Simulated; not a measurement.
# H₂Br (doublet): PBE, r2SCAN, PBE0, B3LYP, r2SCANh, wB97M-V over a scan of the distance Br1–H2 along a hydrogen transfer, cc-pVDZ

How well do these functionals follow the top wave-function level for H₂Br (doublet) over a scan of the distance Br1–H2 along a hydrogen transfer?

Computed with an electronic-structure code, Gaussian basis. Level: cc-pVDZ, all electrons in the functionals.

Plan: PBE, r2SCAN, PBE0, B3LYP, r2SCANh, wB97M-V, at 1.321 Å; 1.421 Å; 1.460 Å; 1.499 Å; 1.538 Å; 1.577 Å; 1.617 Å; 1.656 Å; 1.695 Å (not every functional at every point).

6 further runs of the same task are left out: 6 set aside as unsound or not needed.

### Step 1. The geometry

The geometry derives from fragments relaxed apart (PBE0/def2-TZVP) and kept rigid, so it is no stationary point. A hydrogen atom is moved between rigid fragments. No spin-orbit coupling is included. The filled d shell of Br may be among the frozen orbitals whatever the setting's name suggests; the logs give the count.

3 atoms, charge 0, spin multiplicity 2.

Atoms are counted from 1 here; the program's logs count them from 0.

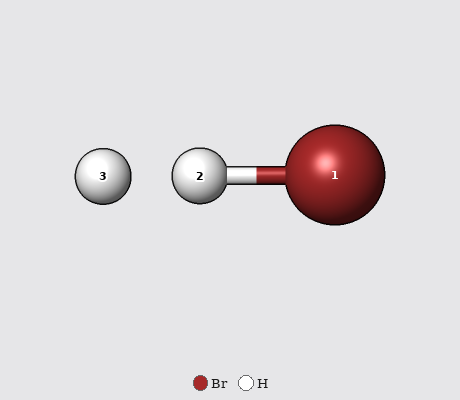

The geometry (bromine red, hydrogen white); atoms are numbered from 1 in the order of the file.

No dispersion term is added; wB97M-V holds VV10 nonlocal correlation. B3LYP takes the VWN-RPA correlation.

The geometry shown and the zero of energy belong to the point 1.421 Å. The yardstick, FCI, and other wave-function levels (R restricted, U unrestricted, valence and pair active spaces) come from earlier runs.

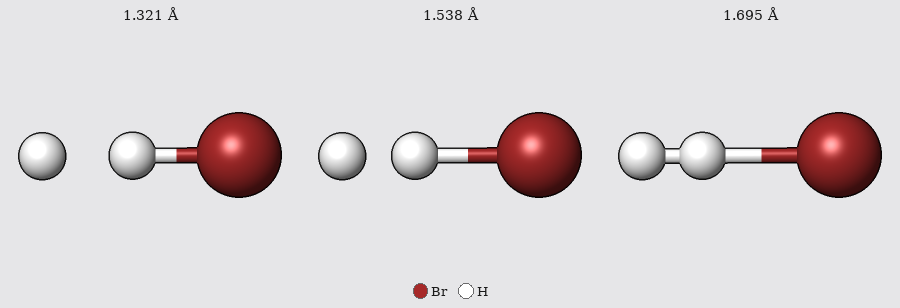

Three points of the scan; sticks are drawn by distance.

### Step 2. PBE, 1.421 Å

Input file in.yaml:

```yaml
crystal:
  periodic: [false, false, false]
  atoms:
    - {symbol: Br, position_ang: [0.000000, 0.000000, -1.286867]}
    - {symbol: H, position_ang: [0.000000, 0.000000, 0.133733]}
    - {symbol: H, position_ang: [0.000000, 0.000000, 1.153133]}
basis:
  gaussian: {orbitals: cc-pVDZ}
magnetization: {spin_polarized: true, initial_magnetization: 1}
hamiltonian: {xc: {name: PBE}}
output: {orbitals: {seedname: orbitals}}
```

On the command line:

```bash
$ dft run in.yaml --threads 1 --pin off --events-out ev --progress --plain --max-ram 2560MiB --backend cpu
```

The program printed, cut to the lines that bear on the results:

```text
Functional definition: PBE
  name "PBE"
  cite "Perdew, Burke & Ernzerhof, Phys. Rev. Lett. 77, 3865 (1996) doi:10.1103/PhysRevLett.77.3865"
  parent pbe
[...]
405 factors; integrals over basis functions are off by at most 1.1e-3 eV
[...]
mean field -70064.85848593 eV, -2574.8360576911 hartree, gradient 3.9e-5 eV, S^2 0.753426; 0 other end points of the search recorded, 0 dependent functions left out
reference -70064.85850741 eV, -2574.8360584805 hartree; 19, 18 occupied and 18, 19 virtual orbitals, 405 factors
Total energy: -70064.85850741 eV, -2574.8360584805 hartree
```

Run time: 0.67 s. Hardware: 1 thread of AMD EPYC 7R13, shared host.

From the report: ⟨S²⟩ of the determinant 0.753 (pure doublet: 0.75).

### Step 3. PBE, 1.460 Å

Input file in.yaml:

```yaml
crystal:
  periodic: [false, false, false]
  atoms:
    - {symbol: Br, position_ang: [0.000000, 0.000000, -1.300000]}
    - {symbol: H, position_ang: [0.000000, 0.000000, 0.160000]}
    - {symbol: H, position_ang: [0.000000, 0.000000, 1.140000]}
basis:
  gaussian: {orbitals: cc-pVDZ}
magnetization: {spin_polarized: true, initial_magnetization: 1}
hamiltonian: {xc: {name: PBE}}
output: {orbitals: {seedname: orbitals}}
```

Same command.

The program printed, cut to the lines that bear on the results:

```text
Functional definition: PBE
  name "PBE"
  cite "Perdew, Burke & Ernzerhof, Phys. Rev. Lett. 77, 3865 (1996) doi:10.1103/PhysRevLett.77.3865"
  parent pbe
[...]
403 factors; integrals over basis functions are off by at most 1.1e-3 eV
[...]
mean field -70064.95969882 eV, -2574.8397771964 hartree, gradient 4.3e-5 eV, S^2 0.753721; 3 other end points of the search recorded, 0 dependent functions left out
reference -70064.95971986 eV, -2574.8397779693 hartree; 19, 18 occupied and 18, 19 virtual orbitals, 403 factors
Total energy: -70064.95971986 eV, -2574.8397779693 hartree
```

It took 1.1 s on 1 thread of AMD EPYC 7R13, shared host.

From the report: ⟨S²⟩ of the determinant 0.754 (pure doublet: 0.75).

From 1.421 Å: -9.8 kJ/mol.

### Step 4. PBE, 1.499 Å

Input file in.yaml:

```yaml
crystal:
  periodic: [false, false, false]
  atoms:
    - {symbol: Br, position_ang: [0.000000, 0.000000, -1.313000]}
    - {symbol: H, position_ang: [0.000000, 0.000000, 0.186000]}
    - {symbol: H, position_ang: [0.000000, 0.000000, 1.127000]}
basis:
  gaussian: {orbitals: cc-pVDZ}
magnetization: {spin_polarized: true, initial_magnetization: 1}
hamiltonian: {xc: {name: PBE}}
output: {orbitals: {seedname: orbitals}}
```

Same command.

The program printed, cut to the lines that bear on the results:

```text
Functional definition: PBE
  name "PBE"
  cite "Perdew, Burke & Ernzerhof, Phys. Rev. Lett. 77, 3865 (1996) doi:10.1103/PhysRevLett.77.3865"
  parent pbe
[...]
401 factors; integrals over basis functions are off by at most 1.3e-3 eV
[...]
mean field -70065.03967308 eV, -2574.8427161962 hartree, gradient 4.8e-5 eV, S^2 0.753864; 3 other end points of the search recorded, 0 dependent functions left out
reference -70065.03969364 eV, -2574.8427169517 hartree; 19, 18 occupied and 18, 19 virtual orbitals, 401 factors
Total energy: -70065.03969364 eV, -2574.8427169517 hartree
```

Wall time 1.1 s (1 thread of AMD EPYC 7R13, shared host).

From the report: ⟨S²⟩ of the determinant 0.754 (pure doublet: 0.75).

From 1.421 Å: -17.5 kJ/mol.

### Step 5. PBE, 1.538 Å

Input file in.yaml:

```yaml
crystal:
  periodic: [false, false, false]
  atoms:
    - {symbol: Br, position_ang: [0.000000, 0.000000, -1.326000]}
    - {symbol: H, position_ang: [0.000000, 0.000000, 0.212000]}
    - {symbol: H, position_ang: [0.000000, 0.000000, 1.114000]}
basis:
  gaussian: {orbitals: cc-pVDZ}
magnetization: {spin_polarized: true, initial_magnetization: 1}
hamiltonian: {xc: {name: PBE}}
output: {orbitals: {seedname: orbitals}}
```

Same command.

The program printed, cut to the lines that bear on the results:

```text
Functional definition: PBE
  name "PBE"
  cite "Perdew, Burke & Ernzerhof, Phys. Rev. Lett. 77, 3865 (1996) doi:10.1103/PhysRevLett.77.3865"
  parent pbe
[...]
401 factors; integrals over basis functions are off by at most 1.1e-3 eV
[...]
mean field -70065.10233116 eV, -2574.8450188381 hartree, gradient 5.6e-5 eV, S^2 0.753833; 3 other end points of the search recorded, 0 dependent functions left out
reference -70065.10235124 eV, -2574.8450195760 hartree; 19, 18 occupied and 18, 19 virtual orbitals, 401 factors
Total energy: -70065.10235124 eV, -2574.8450195760 hartree
```

It took 1.1 s on 1 thread of AMD EPYC 7R13, shared host.

From the report: ⟨S²⟩ of the determinant 0.754 (pure doublet: 0.75).

From 1.421 Å: -23.5 kJ/mol.

### Step 6. PBE, 1.577 Å

Input file in.yaml:

```yaml
crystal:
  periodic: [false, false, false]
  atoms:
    - {symbol: Br, position_ang: [0.000000, 0.000000, -1.339000]}
    - {symbol: H, position_ang: [0.000000, 0.000000, 0.238000]}
    - {symbol: H, position_ang: [0.000000, 0.000000, 1.101000]}
basis:
  gaussian: {orbitals: cc-pVDZ}
magnetization: {spin_polarized: true, initial_magnetization: 1}
hamiltonian: {xc: {name: PBE}}
output: {orbitals: {seedname: orbitals}}
```

Same command.

The program printed, cut to the lines that bear on the results:

```text
Functional definition: PBE
  name "PBE"
  cite "Perdew, Burke & Ernzerhof, Phys. Rev. Lett. 77, 3865 (1996) doi:10.1103/PhysRevLett.77.3865"
  parent pbe
[...]
401 factors; integrals over basis functions are off by at most 1.4e-3 eV
[...]
mean field -70065.14743462 eV, -2574.8466763596 hartree, gradient 1.2e-5 eV, S^2 0.753638; 3 other end points of the search recorded, 0 dependent functions left out
reference -70065.14745425 eV, -2574.8466770809 hartree; 19, 18 occupied and 18, 19 virtual orbitals, 401 factors
Total energy: -70065.14745425 eV, -2574.8466770809 hartree
```

Run time: 2 s. Hardware: 1 thread of AMD EPYC 7R13, shared host.

From the report: ⟨S²⟩ of the determinant 0.754 (pure doublet: 0.75).

From 1.421 Å: -27.9 kJ/mol.

### Step 7. r2SCAN, 1.421 Å

Input file in.yaml:

```yaml
crystal:
  periodic: [false, false, false]
  atoms:
    - {symbol: Br, position_ang: [0.000000, 0.000000, -1.286867]}
    - {symbol: H, position_ang: [0.000000, 0.000000, 0.133733]}
    - {symbol: H, position_ang: [0.000000, 0.000000, 1.153133]}
basis:
  gaussian: {orbitals: cc-pVDZ}
magnetization: {spin_polarized: true, initial_magnetization: 1}
hamiltonian: {xc: {name: r2SCAN}}
```

Same command.

The program printed, cut to the lines that bear on the results:

```text
Functional definition: r2SCAN
  name "r2SCAN"
  cite "Furness, Kaplan, Ning, Perdew & Sun, J. Phys. Chem. Lett. 11, 8208 (2020) doi:10.1021/acs.jpclett.0c02405"
  cite "Furness, Kaplan, Ning, Perdew & Sun, J. Phys. Chem. Lett. 11, 9248 (2020) doi:10.1021/acs.jpclett.0c03077"
  parent r2scan
[...]
405 factors; integrals over basis functions are off by at most 1.1e-3 eV
[...]
mean field -70075.12192193 eV, -2575.2132320073 hartree, gradient 1.4e-5 eV, S^2 0.755882; 0 other end points of the search recorded, 0 dependent functions left out
reference -70075.12192887 eV, -2575.2132322623 hartree; 19, 18 occupied and 18, 19 virtual orbitals, 405 factors
Total energy: -70075.12192887 eV, -2575.2132322623 hartree
```

It took 1.4 s on 1 thread of AMD EPYC 7R13, shared host.

From the report: ⟨S²⟩ of the determinant 0.756 (pure doublet: 0.75).

### Step 8. r2SCAN, 1.460 Å

Input file in.yaml:

```yaml
crystal:
  periodic: [false, false, false]
  atoms:
    - {symbol: Br, position_ang: [0.000000, 0.000000, -1.300000]}
    - {symbol: H, position_ang: [0.000000, 0.000000, 0.160000]}
    - {symbol: H, position_ang: [0.000000, 0.000000, 1.140000]}
basis:
  gaussian: {orbitals: cc-pVDZ}
magnetization: {spin_polarized: true, initial_magnetization: 1}
hamiltonian: {xc: {name: r2SCAN}}
```

Launched as before.

The program printed, cut to the lines that bear on the results:

```text
Functional definition: r2SCAN
  name "r2SCAN"
  cite "Furness, Kaplan, Ning, Perdew & Sun, J. Phys. Chem. Lett. 11, 8208 (2020) doi:10.1021/acs.jpclett.0c02405"
  cite "Furness, Kaplan, Ning, Perdew & Sun, J. Phys. Chem. Lett. 11, 9248 (2020) doi:10.1021/acs.jpclett.0c03077"
  parent r2scan
[...]
403 factors; integrals over basis functions are off by at most 1.1e-3 eV
[...]
mean field -70075.21049163 eV, -2575.2164868838 hartree, gradient 1.5e-5 eV, S^2 0.756691; 0 other end points of the search recorded, 0 dependent functions left out
reference -70075.21049851 eV, -2575.2164871365 hartree; 19, 18 occupied and 18, 19 virtual orbitals, 403 factors
Total energy: -70075.21049851 eV, -2575.2164871365 hartree
```

Run time: 1.4 s. Hardware: 1 thread of AMD EPYC 7R13, shared host.

From the report: ⟨S²⟩ of the determinant 0.757 (pure doublet: 0.75).

From 1.421 Å: -8.5 kJ/mol.

### Step 9. r2SCAN, 1.499 Å

Input file in.yaml:

```yaml
crystal:
  periodic: [false, false, false]
  atoms:
    - {symbol: Br, position_ang: [0.000000, 0.000000, -1.313000]}
    - {symbol: H, position_ang: [0.000000, 0.000000, 0.186000]}
    - {symbol: H, position_ang: [0.000000, 0.000000, 1.127000]}
basis:
  gaussian: {orbitals: cc-pVDZ}
magnetization: {spin_polarized: true, initial_magnetization: 1}
hamiltonian: {xc: {name: r2SCAN}}
```

Same command.

The program printed, cut to the lines that bear on the results:

```text
Functional definition: r2SCAN
  name "r2SCAN"
  cite "Furness, Kaplan, Ning, Perdew & Sun, J. Phys. Chem. Lett. 11, 8208 (2020) doi:10.1021/acs.jpclett.0c02405"
  cite "Furness, Kaplan, Ning, Perdew & Sun, J. Phys. Chem. Lett. 11, 9248 (2020) doi:10.1021/acs.jpclett.0c03077"
  parent r2scan
[...]
401 factors; integrals over basis functions are off by at most 1.3e-3 eV
[...]
mean field -70075.27967594 eV, -2575.2190293604 hartree, gradient 7.0e-5 eV, S^2 0.757271; 0 other end points of the search recorded, 0 dependent functions left out
reference -70075.27968274 eV, -2575.2190296103 hartree; 19, 18 occupied and 18, 19 virtual orbitals, 401 factors
Total energy: -70075.27968274 eV, -2575.2190296103 hartree
```

It took 1.4 s on 1 thread of AMD EPYC 7R13, shared host.

From the report: ⟨S²⟩ of the determinant 0.757 (pure doublet: 0.75).

From 1.421 Å: -15.2 kJ/mol.

### Step 10. r2SCAN, 1.538 Å

Input file in.yaml:

```yaml
crystal:
  periodic: [false, false, false]
  atoms:
    - {symbol: Br, position_ang: [0.000000, 0.000000, -1.326000]}
    - {symbol: H, position_ang: [0.000000, 0.000000, 0.212000]}
    - {symbol: H, position_ang: [0.000000, 0.000000, 1.114000]}
basis:
  gaussian: {orbitals: cc-pVDZ}
magnetization: {spin_polarized: true, initial_magnetization: 1}
hamiltonian: {xc: {name: r2SCAN}}
output: {forces: true}
```

Same command.

The program printed:

```text
Functional definition: r2SCAN
  name "r2SCAN"
  cite "Furness, Kaplan, Ning, Perdew & Sun, J. Phys. Chem. Lett. 11, 8208 (2020) doi:10.1021/acs.jpclett.0c02405"
  cite "Furness, Kaplan, Ning, Perdew & Sun, J. Phys. Chem. Lett. 11, 9248 (2020) doi:10.1021/acs.jpclett.0c03077"
  parent r2scan
  parameter k0 = 0.174
  parameter k1 = 0.065
  parameter a1 = 4.9479
  exchange = r2scan_x(k0 = k0, k1 = k1, a1 = a1)
  correlation = r2scan_c
401 factors; integrals over basis functions are off by at most 1.1e-3 eV
mean field evaluation 1: about -70075.1400 eV, gradient 4.2e0 eV
mean field evaluation 2: about -70075.2763 eV, gradient 2.8e0 eV
mean field evaluation 4: about -70075.3358 eV, gradient 4.2e-1 eV
mean field evaluation 8: about -70075.3345 eV, gradient 3.6e-3 eV
mean field -70075.33452195 eV, -2575.2210449141 hartree, gradient 8.5e-5 eV, S^2 0.757519; 0 other end points of the search recorded, 0 dependent functions left out
the calculation of the forces begins
reference -70075.33452867 eV, -2575.2210451609 hartree; 19, 18 occupied and 18, 19 virtual orbitals, 401 factors
Total energy: -70075.33452867 eV, -2575.2210451609 hartree
Atom 0 at     0.000000     0.000000    -1.326000 Å, force    -0.000000    -0.000000    -1.747090 eV/Å
Atom 1 at     0.000000     0.000000     0.212000 Å, force     0.000000    -0.000000     1.236558 eV/Å
Atom 2 at     0.000000     0.000000     1.114000 Å, force    -0.000000    -0.000000     0.510532 eV/Å
Dipole moment:     0.000000     0.000000     0.269498 e Å
```

Wall time 1.6 s (1 thread of AMD EPYC 7R13, shared host).

From the report: ⟨S²⟩ of the determinant 0.758 (pure doublet: 0.75).

From 1.421 Å: -20.5 kJ/mol.

### Step 11. r2SCAN, 1.577 Å

Input file in.yaml:

```yaml
crystal:
  periodic: [false, false, false]
  atoms:
    - {symbol: Br, position_ang: [0.000000, 0.000000, -1.339000]}
    - {symbol: H, position_ang: [0.000000, 0.000000, 0.238000]}
    - {symbol: H, position_ang: [0.000000, 0.000000, 1.101000]}
basis:
  gaussian: {orbitals: cc-pVDZ}
magnetization: {spin_polarized: true, initial_magnetization: 1}
hamiltonian: {xc: {name: r2SCAN}}
output: {forces: true}
```

The command is unchanged.

The program printed:

```text
Functional definition: r2SCAN
  name "r2SCAN"
  cite "Furness, Kaplan, Ning, Perdew & Sun, J. Phys. Chem. Lett. 11, 8208 (2020) doi:10.1021/acs.jpclett.0c02405"
  cite "Furness, Kaplan, Ning, Perdew & Sun, J. Phys. Chem. Lett. 11, 9248 (2020) doi:10.1021/acs.jpclett.0c03077"
  parent r2scan
  parameter k0 = 0.174
  parameter k1 = 0.065
  parameter a1 = 4.9479
  exchange = r2scan_x(k0 = k0, k1 = k1, a1 = a1)
  correlation = r2scan_c
401 factors; integrals over basis functions are off by at most 1.4e-3 eV
mean field evaluation 1: about -70075.1845 eV, gradient 4.2e0 eV
mean field evaluation 2: about -70075.3102 eV, gradient 3.0e0 eV
mean field evaluation 4: about -70075.3771 eV, gradient 3.8e-1 eV
mean field evaluation 8: about -70075.3758 eV, gradient 4.0e-3 eV
mean field evaluation 16: about -70072.8423 eV, gradient 8.8e0 eV
mean field -70075.37579272 eV, -2575.2225615868 hartree, gradient 1.5e-5 eV, S^2 0.757400; 0 other end points of the search recorded, 0 dependent functions left out
the calculation of the forces begins
reference -70075.37579936 eV, -2575.2225618306 hartree; 19, 18 occupied and 18, 19 virtual orbitals, 401 factors
Total energy: -70075.37579936 eV, -2575.2225618306 hartree
Atom 0 at     0.000000     0.000000    -1.339000 Å, force    -0.000000     0.000000    -1.572779 eV/Å
Atom 1 at     0.000000     0.000000     0.238000 Å, force    -0.000000     0.000000     0.867737 eV/Å
Atom 2 at     0.000000     0.000000     1.101000 Å, force     0.000000    -0.000000     0.705043 eV/Å
Dipole moment:     0.000000     0.000000     0.266756 e Å
```

It took 2.5 s on 1 thread of AMD EPYC 7R13, shared host.

From the report: ⟨S²⟩ of the determinant 0.757 (pure doublet: 0.75).

From 1.421 Å: -24.5 kJ/mol.

### Step 12. PBE0, 1.421 Å

Input file in.yaml:

```yaml
crystal:
  periodic: [false, false, false]
  atoms:
    - {symbol: Br, position_ang: [0.000000, 0.000000, -1.286867]}
    - {symbol: H, position_ang: [0.000000, 0.000000, 0.133733]}
    - {symbol: H, position_ang: [0.000000, 0.000000, 1.153133]}
basis:
  gaussian: {orbitals: cc-pVDZ}
magnetization: {spin_polarized: true, initial_magnetization: 1}
hamiltonian: {xc: {name: PBE0}}
output: {orbitals: {seedname: orbitals}}
```

Launched as before.

The program printed, cut to the lines that bear on the results:

```text
Functional definition: PBE0
  name "PBE0"
  cite "Adamo & Barone, J. Chem. Phys. 110, 6158 (1999) doi:10.1063/1.478522"
  cite "Perdew, Burke & Ernzerhof, Phys. Rev. Lett. 77, 3865 (1996) doi:10.1103/PhysRevLett.77.3865"
  parent pbe
[...]
405 factors; integrals over basis functions are off by at most 1.1e-3 eV
[...]
mean field -70067.32242728 eV, -2574.9266058655 hartree, gradient 1.2e-5 eV, S^2 0.756646; 0 other end points of the search recorded, 0 dependent functions left out
reference -70067.32244333 eV, -2574.9266064554 hartree; 19, 18 occupied and 18, 19 virtual orbitals, 405 factors
Total energy: -70067.32244333 eV, -2574.9266064554 hartree
```

Wall time 0.94 s (1 thread of AMD EPYC 7R13, shared host).

From the report: ⟨S²⟩ of the determinant 0.757 (pure doublet: 0.75).

### Step 13. PBE0, 1.460 Å

Input file in.yaml:

```yaml
crystal:
  periodic: [false, false, false]
  atoms:
    - {symbol: Br, position_ang: [0.000000, 0.000000, -1.300000]}
    - {symbol: H, position_ang: [0.000000, 0.000000, 0.160000]}
    - {symbol: H, position_ang: [0.000000, 0.000000, 1.140000]}
basis:
  gaussian: {orbitals: cc-pVDZ}
magnetization: {spin_polarized: true, initial_magnetization: 1}
hamiltonian: {xc: {name: PBE0}}
output: {orbitals: {seedname: orbitals}}
```

Same command.

The program printed, cut to the lines that bear on the results:

```text
Functional definition: PBE0
  name "PBE0"
  cite "Adamo & Barone, J. Chem. Phys. 110, 6158 (1999) doi:10.1063/1.478522"
  cite "Perdew, Burke & Ernzerhof, Phys. Rev. Lett. 77, 3865 (1996) doi:10.1103/PhysRevLett.77.3865"
  parent pbe
[...]
403 factors; integrals over basis functions are off by at most 1.1e-3 eV
[...]
mean field -70067.41295778 eV, -2574.9299328000 hartree, gradient 1.3e-5 eV, S^2 0.757506; 0 other end points of the search recorded, 0 dependent functions left out
reference -70067.41297347 eV, -2574.9299333766 hartree; 19, 18 occupied and 18, 19 virtual orbitals, 403 factors
Total energy: -70067.41297347 eV, -2574.9299333766 hartree
```

It took 0.91 s on 1 thread of AMD EPYC 7R13, shared host.

From the report: ⟨S²⟩ of the determinant 0.758 (pure doublet: 0.75).

From 1.421 Å: -8.7 kJ/mol.

### Step 14. PBE0, 1.499 Å

Input file in.yaml:

```yaml
crystal:
  periodic: [false, false, false]
  atoms:
    - {symbol: Br, position_ang: [0.000000, 0.000000, -1.313000]}
    - {symbol: H, position_ang: [0.000000, 0.000000, 0.186000]}
    - {symbol: H, position_ang: [0.000000, 0.000000, 1.127000]}
basis:
  gaussian: {orbitals: cc-pVDZ}
magnetization: {spin_polarized: true, initial_magnetization: 1}
hamiltonian: {xc: {name: PBE0}}
output: {orbitals: {seedname: orbitals}}
```

The command is unchanged.

The program printed, cut to the lines that bear on the results:

```text
Functional definition: PBE0
  name "PBE0"
  cite "Adamo & Barone, J. Chem. Phys. 110, 6158 (1999) doi:10.1063/1.478522"
  cite "Perdew, Burke & Ernzerhof, Phys. Rev. Lett. 77, 3865 (1996) doi:10.1103/PhysRevLett.77.3865"
  parent pbe
[...]
401 factors; integrals over basis functions are off by at most 1.3e-3 eV
[...]
mean field -70067.48636591 eV, -2574.9326304993 hartree, gradient 1.3e-5 eV, S^2 0.758040; 0 other end points of the search recorded, 0 dependent functions left out
reference -70067.48638122 eV, -2574.9326310619 hartree; 19, 18 occupied and 18, 19 virtual orbitals, 401 factors
Total energy: -70067.48638122 eV, -2574.9326310619 hartree
```

It took 1 s on 1 thread of AMD EPYC 7R13, shared host.

From the report: ⟨S²⟩ of the determinant 0.758 (pure doublet: 0.75).

From 1.421 Å: -15.8 kJ/mol.

[end of part 1 of 3]
